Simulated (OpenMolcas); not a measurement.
# OF2 (SMILES FOF): M06-2X/cc-pVTZ

Aim: energy and forces of OF2. 

The results are computed with OpenMolcas 26.06.

**The experiment to reproduce.**

NIST CCCBDB quotes, for the gas: dipole moment 0.3 D.

The results are compared with them further down.

### Step 1. The molecule

The species is OF2 (3 atoms), meant as a singlet with charge 0. SMILES: `FOF`. The coordinates come from a PBE0-D4/def2-TZVP relaxation.

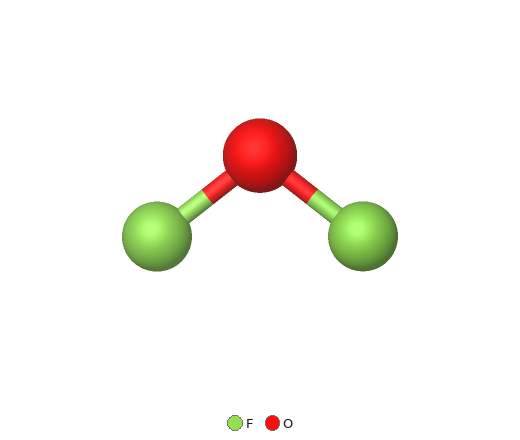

The structure, seen from a chosen angle (fluorine green, oxygen red).

### Step 2. Energy and gradient at M06-2X/cc-pVTZ

File calc.inp:

```
* F2O Kohn-Sham DFT

&GATEWAY
 BasLib=$CurrDir
 BasisSet
 F.cc-pVTZ....
 F1 0.953290 -0.339960 0.488270 angstrom
 F3 -0.953810 -0.223960 -0.550310 angstrom
 End of Basis
 BasisSet
 O.cc-pVTZ....
 O2 0.000520 0.563910 0.062040 angstrom
 End of Basis

&SEWARD
 GridInput
 Grid=UltraFine
 End of Grid

&SCF
 KSDFT=M062X
 Thresholds=1e-10 1e-07 1e-07 1e-05
 PrOrbitals=1

&ALASKA
```

The basis set cc-pVTZ is read from a file made from the Basis Set Exchange's data (not shown).

Started as:

```
$ export MOLCAS_MEM=1860
$ pymolcas calc.inp > calc.log
```

Output:

```text
--- Start Module: gateway ---

                                              &GATEWAY

                       available to each process: 1.9 GB of memory, 1 thread

 Basis Set     1 Label: F.CC-PVTZ....
 Basis set is read from library:.
 basistype.tbl is not found

 Basis Set     2 Label: O.CC-PVTZ....
 Basis set is read from library:.
 basistype.tbl is not found

++    Symmetry information:
      ---------------------

                    Character Table for C1

                             E
                    a        1  x, y, xy, Rz, z, xz, Ry, yz, Rx, I
--

++    Basis set information:
      ----------------------

      Basis set label: F.CC-PVTZ.........

      Electronic valence basis set:
      ------------------
      Associated Effective Charge   9.000000 au
      Associated Actual Charge      9.000000 au
      Nuclear Model: Point charge

      Shell  nPrim  nBasis  Cartesian Spherical Contaminant
         s      10       4        X
         p       5       3        X
         d       2       2                 X
         f       1       1                 X

      Basis set label: O.CC-PVTZ.........

      Electronic valence basis set:
      ------------------
      Associated Effective Charge   8.000000 au
      Associated Actual Charge      8.000000 au
      Nuclear Model: Point charge

      Shell  nPrim  nBasis  Cartesian Spherical Contaminant
         s      10       4        X
         p       5       3        X
         d       2       2                 X
         f       1       1                 X
--

++    Molecular structure info:
      -------------------------

                    ************************************************
                    **** Cartesian Coordinates / bohr, angstrom ****
                    ************************************************

     Center  Label                x              y              z                     x              y              z
        1      F1               1.801457      -0.642431       0.922697              0.953290      -0.339960       0.488270
        2      F3              -1.802440      -0.423223      -1.039935             -0.953810      -0.223960      -0.550310
        3      O2               0.000983       1.065635       0.117239              0.000520       0.563910       0.062040

                    ***************************************
                    *    InterNuclear Distances / bohr    *
                    ***************************************

               1 F1            2 F3            3 O2
    1 F1       0.000000
    2 F3       4.109507        0.000000
    3 O2       2.609207        2.609230        0.000000

                    *******************************************
                    *    InterNuclear Distances / angstrom    *
                    *******************************************

               1 F1            2 F3            3 O2
    1 F1       0.000000
    2 F3       2.174657        0.000000
    3 O2       1.380733        1.380745        0.000000

                    **************************************
                    *    Valence Bond Angles / degree    *
                    **************************************
                          Atom centers                 Phi
                      1 F1       3 O2       2 F3       103.90
--

            Nuclear Potential Energy             74.89932631 au

--- Stop Module: gateway /rc=_RC_ALL_IS_WELL_ ---

--- Start Module: seward ---

                                              &SEWARD

                       available to each process: 1.9 GB of memory, 1 thread

               SEWARD will generate:
                  Multipole Moment integrals up to order  2
                  Kinetic Energy integrals
                  Nuclear Attraction integrals (point charge)
                  One-Electron Hamiltonian integrals
                  Velocity integrals
                  Orbital angular momentum around ( -0.0001  -0.0593  -0.0065 )
                  Velocity quadrupole around ( -0.0001  -0.0593  -0.0065 )
                  Two-Electron Repulsion integrals

                   Integrals are discarded if absolute value <: 1.00E-14
                   Integral cutoff threshold is set to       <: 1.00E-16

            Nuclear Potential Energy             74.89932631 au

      Basis set specifications :
      Symmetry species         a
      Basis functions           90

--- Stop Module: seward /rc=_RC_ALL_IS_WELL_ ---
--- Module seward spent 2 seconds ---

--- Start Module: scf ---

                                                &SCF

                       available to each process: 1.9 GB of memory, 1 thread

 ###############################################################################
 ###     Minimized-density-differences option turned off!                    ###
 ###############################################################################
++    Input section:
      --------------

      Header of the integral files:

      Cartesian coordinates in angstrom:
      -----------------------------------------------------
      No.  Label        X            Y            Z
      -----------------------------------------------------
       1   F1         0.95329000  -0.33996000   0.48827000
       2   F3        -0.95381000  -0.22396000  -0.55031000
       3   O2         0.00052000   0.56391000   0.06204000
      -----------------------------------------------------
      Nuclear repulsion energy =   74.89932631
--

++    Orbital specifications:
      -----------------------

      Symmetry species               1
                                     a
      Frozen orbitals                0
      Occupied orbitals             13
      Secondary orbitals            77
      Deleted orbitals               0
      Total number of orbitals      90
      Number of basis functions     90
--

      Molecular charge                           0.000

      Numerical integration parameters
      --------------------------------
      Radial quadrature type:                         MHL
      Size of radial grid:                            99
      Lebedev angular grid:                           41
      Angular grid pruned with the crowding factor:  1.00E+10
                                 and fading factor:  1.00E+01
      Screening threshold for integral computation:   1.00E-11
      Radial quadrature accuracy:                     1.00E-25
      Maximum batch size:                             128
      AO values are stored on disk
      The same grid will be used for all iterations.

      DFT functional specifications
      -----------------------------
      Using Libxc version: 6.2.2
      Please cite the following reference:
      S. Lehtola, C. Steigemann, M. J.T. Oliveira, and M. A.L. Marques.,  SoftwareX 7, 1–5 (2018) doi:10.1016/j.softx.2017.11.002

      * Minnesota M06-2X hybrid exchange functional
        - Y. Zhao and D. G. Truhlar.,  Theor. Chem. Acc. 120, 215 (2008) doi:10.1007/s00214-007-0310-x
      * Minnesota M06-2X correlation functional
        - Y. Zhao and D. G. Truhlar.,  Theor. Chem. Acc. 120, 215 (2008) doi:10.1007/s00214-007-0310-x

++    Optimization specifications:
      ----------------------------

      SCF Algorithm: Conventional
      D(i)-D(i-1) density differences are used
      Number of density matrices in core                 5
      Maximum number of NDDO SCF iterations            400
      Maximum number of HF SCF iterations              400
      Threshold for SCF energy change             1.00E-10
      Threshold for density matrix                1.00E-07
      Threshold for Fock matrix                   1.00E-07
      Threshold for linear dependence             1.00E-09
      Threshold at which DIIS is turned on        1.50E-01
      Maximum depth in the DIIS procedure                5
      Maximum depth in the BFGS Hessian update          30
      Threshold at which QNR/C2DIIS is turned on  7.50E-02
      Threshold for Norm(delta) (QNR/C2DIIS)      1.00E-05
      All orbitals punched on: SCFORB
--

      Input vectors read from INPORB
      Orbital file label: *Guess orbitals

++ Convergence information
                                   M062X      iterations: Energy and convergence statistics

Iter     Tot. M062X      One-elec.       Two-elec.     Energy      Max Dij or  Max Fij      DNorm      TNorm      AccCon     Time
         Energy          Energy          Energy        Change      Delta Norm                                                in Sec.
   1  -274.433197182  -542.103678034   192.771154540   0.00E+00    3.67E-01*   1.70E-01*    7.76E+00   1.47E+02   None         1.
   2  -274.450826810  -545.346382509   195.996229388  -1.76E-02*   1.67E-01*   1.29E-01*    2.30E+00   1.48E+02   EDIIS        1.
   3  -274.632419889  -544.666010579   195.134264379  -1.82E-01*   1.36E-01*   6.41E-02*    1.06E+00   1.48E+02   EDIIS        1.
   4  -274.637402119  -543.704585424   194.167856994  -4.98E-03*   9.62E-03*   3.22E-02*    7.15E-01   1.48E+02   c2DIIS       1.
   5  -274.667051827  -544.267182693   194.700804555  -2.96E-02*   3.71E-03*   1.54E-03*    6.90E-02   1.48E+02   QNRc2DIIS    1.
   6  -274.667059935  -544.214160485   194.647774238  -8.11E-06*   2.04E-03*   1.61E-03*    2.89E-02   1.48E+02   QNRc2DIIS    1.
   7  -274.667071970  -544.221723322   194.655325041  -1.20E-05*   7.26E-04*   4.33E-04*    1.16E-02   1.48E+02   QNRc2DIIS    1.
   8  -274.667073212  -544.242124653   194.675725130  -1.24E-06*   3.08E-04*   2.05E-04*    6.48E-03   1.48E+02   QNRc2DIIS    1.
   9  -274.667073605  -544.233638094   194.667238178  -3.93E-07*   3.91E-05*   2.44E-05*    2.62E-03   1.48E+02   QNRc2DIIS    1.
  10  -274.667073610  -544.234010289   194.667610368  -4.98E-09*   1.02E-05*   5.88E-06*    1.90E-04   1.48E+02   QNRc2DIIS    1.
  11  -274.667073610  -544.234005225   194.667605304  -2.97E-10*   3.55E-06    1.02E-06*    5.73E-05   1.48E+02   QNRc2DIIS    1.
  12  -274.667073610  -544.234003060   194.667603139  -1.55E-11    8.65E-07    2.19E-07*    1.80E-05   1.48E+02   QNRc2DIIS    1.
  13  -274.667073610  -544.234002882   194.667602960  -3.98E-13    1.97E-07    7.85E-08     4.50E-06   1.48E+02   QNRc2DIIS    1.

       Convergence after  13 Iterations
--

 *****************************************************************************************************************************
 *                                             SCF/KS-DFT Program, Final results                                             *
 *                                                       Final Results                                                       *
 *****************************************************************************************************************************

::    Total KS-DFT energy                            -274.6670736101
      One-electron energy                            -544.2340028817
      Two-electron energy                             194.6676029605
      Nuclear repulsion energy                         74.8993263112
      Kinetic energy (interpolated)                   273.4905215348
      Virial theorem                                    1.0043019848
      Total spin, S(S+1)                                0.0000000000
      Total spin, S                                     0.0000000000
      Max non-diagonal density matrix element           0.0000001941
      Max non-diagonal Fock matrix element              0.0000000262

      All orbitals with orbital energies smaller than  E(LUMO)+0.5 are printed

++    Molecular orbitals:
      -------------------

      Title: RKS-DFT orbitals

      Molecular orbitals for symmetry species 1: a

          Orbital            1         2         3         4         5         6         7         8         9        10
          Energy          -25.3337  -25.3337  -19.8593   -1.5121   -1.3905   -1.0737   -0.7113   -0.6800   -0.6724   -0.5774
          Occ. No.          2.0000    2.0000    2.0000    2.0000    2.0000    2.0000    2.0000    2.0000    2.0000    2.0000

        1 F1     1s        -0.7573    0.6502    0.0001   -0.0053    0.0065    0.0047    0.0021   -0.0026   -0.0000   -0.0000
        2 F1     1s        -0.0025    0.0020   -0.0003    0.0021   -0.0053   -0.0081   -0.0056    0.0035    0.0000   -0.0000
        3 F1     1s         0.0022   -0.0015    0.0002    0.5309   -0.6638   -0.4229   -0.1658    0.0698   -0.0000   -0.0000
        4 F1     1s        -0.0006    0.0001    0.0007   -0.0166   -0.0059   -0.0659   -0.0534    0.0369    0.0000    0.0000
        5 F1     2px       -0.0013    0.0010   -0.0006   -0.0039    0.0039    0.0027    0.0014   -0.0047    0.0043   -0.0070
        6 F1     2px        0.0016   -0.0013    0.0002   -0.0755    0.0329   -0.1306   -0.2449    0.4261   -0.2521    0.3447
        7 F1     2px       -0.0004    0.0005   -0.0004    0.0145   -0.0048    0.0212    0.0067   -0.0088    0.0041    0.0043
[... 79 lines of this table left out ...]
       87 O2     4f0        0.0002    0.0000   -0.0000    0.0004    0.0028    0.0000   -0.0043   -0.0010   -0.0022    0.0010
       88 O2     4f1+       0.0000   -0.0000    0.0000   -0.0005    0.0005   -0.0000   -0.0002    0.0004    0.0071    0.0005
       89 O2     4f2+      -0.0000   -0.0000    0.0000    0.0001   -0.0012    0.0000    0.0039   -0.0010   -0.0022    0.0003
       90 O2     4f3+       0.0001   -0.0000    0.0000   -0.0004    0.0014   -0.0000    0.0008    0.0003   -0.0001    0.0004

          Orbital           11        12        13        14        15
          Energy           -0.5486   -0.5414   -0.4354   -0.0070    0.0276
          Occ. No.          2.0000    2.0000    2.0000    0.0000    0.0000

        1 F1     1s        -0.0012    0.0046   -0.0000   -0.0053    0.0003
        2 F1     1s         0.0012   -0.0033    0.0000    0.0080   -0.0061
        3 F1     1s        -0.0015    0.0077   -0.0000    0.1607   -0.1919
        4 F1     1s        -0.0018   -0.0220    0.0000    0.2502   -0.2381
        5 F1     2px       -0.0066   -0.0074   -0.0068    0.0096   -0.0038
        6 F1     2px        0.5193    0.0271    0.2364   -0.4379    0.2598
        7 F1     2px        0.0136    0.0069    0.0171   -0.1622    0.1143
[... 79 lines of this table left out ...]
       87 O2     4f0        0.0006    0.0002   -0.0010   -0.0006   -0.0031
       88 O2     4f1+       0.0012   -0.0006    0.0034    0.0002    0.0003
       89 O2     4f2+       0.0032   -0.0002   -0.0010   -0.0006    0.0043
       90 O2     4f3+       0.0053   -0.0005   -0.0001    0.0002    0.0027
--

++    Molecular charges:
      ------------------

      Mulliken charges per centre and basis function type
      ---------------------------------------------------

                F1      F3      O2
      1s       3.9548  3.9548  3.9114
      2px      1.5695  1.5683  1.0631
      2pz      1.8986  1.8197  1.7083
      2py      1.6313  1.7113  1.0922
      3d2+     0.0029  0.0025  0.0168
      3d1+     0.0030  0.0040  0.0126
      3d0      0.0025  0.0028  0.0100
      3d1-     0.0031  0.0032  0.0115
      3d2-     0.0065  0.0054  0.0228
      4f3+     0.0002  0.0001  0.0010
[... 5 lines of this table left out ...]
      4f3-     0.0002  0.0002  0.0008
      Total    9.0731  9.0731  7.8538

      N-E     -0.0731 -0.0731  0.1462

      Total electronic charge=   26.000000

      Total            charge=   -0.000000
--

++    Molecular properties:
      ---------------------

      Charge (e):
                      =   -0.0000
      Dipole Moment (debye):
      Origin of the operator (angstrom)=   -0.0000   -0.0314   -0.0035
                   X=  2.9470E-04               Y=  2.8827E-01               Z=  3.1730E-02           Total=  2.9001E-01
      Quadrupole Moment (debye*angstrom):
      Origin of the operator (angstrom)=   -0.0000   -0.0314   -0.0035
                  XX= -1.4767E+01              XY= -3.8965E-03              XZ=  3.9097E-02              YY= -1.4334E+01
                  YZ=  5.3060E-02              ZZ= -1.4811E+01
      In traceless form (debye*angstrom)
                  XX= -1.9406E-01              XY= -5.8447E-03              XZ=  5.8645E-02              YY=  4.5462E-01
                  YZ=  7.9591E-02              ZZ= -2.6056E-01
--

--- Stop Module: scf /rc=_RC_ALL_IS_WELL_ ---
--- Module scf spent 16 seconds ---

--- Start Module: alaska ---

                                              &ALASKA

                       available to each process: 1.9 GB of memory, 1 thread

                     Threshold for contributions to the gradient: 1.000E-07

                    ********************************************
                    * Symmetry Adapted Cartesian Displacements *
                    ********************************************

           Irreducible representation : a
           Basis function(s) of irrep: x, y, xy, Rz, z, xz, Ry, yz, Rx, I

 Basis Label        Type   Center Phase
   1   F1           x         1     1
   2   F1           y         1     1
   3   F1           z         1     1
   4   F3           x         2     1
   5   F3           y         2     1
   6   F3           z         2     1
   7   O2           x         3     1
   8   O2           y         3     1
   9   O2           z         3     1

                     No automatic utilization of translational and rotational invariance of the energy is employed.

 DFT contribution computed for a moving grid.

 Conventional ERI gradients!

 **************************************************
 *              Molecular gradients               *
 **************************************************

  Irreducible representation: a
 ------------------------------------------------------------------------------------------
                              X                       Y                       Z
 ------------------------------------------------------------------------------------------
  F1                4.91569964165173E-03   -1.91387825794820E-03    2.50017817246473E-03
  F3               -4.92306466063930E-03   -1.31934919688614E-03   -2.85830428345601E-03
  O2                7.36501898984838E-06    3.23322745483345E-03    3.58126110972856E-04
 ------------------------------------------------------------------------------------------

--- Stop Module: alaska /rc=_RC_ALL_IS_WELL_ ---
--- Module alaska spent 2 seconds ---

.##################.
.# Happy landing! #.
.##################.

    Timing: Wall=22.30 User=19.94 System=2.34
```

Wall time 23 s (1 thread of Arm Neoverse V1, shared host); peak memory 0.49 GiB.

### Step 3. Outcome

Level: M06-2X/cc-pVTZ.

```
                quantity          value
            total energy  -274.66707 Eh
           dipole moment         0.29 D
             HOMO energy      -11.85 eV
             LUMO energy       -0.19 eV
           HOMO–LUMO gap       11.66 eV
largest force on an atom     0.300 eV/Å
```

In words: The largest force is 0.30 eV/Å: the shape isn't a stationary point for this species at this level. Experiment gives 0.30 D for the dipole moment (NIST CCCBDB), so the computed value is within 0.01 D.
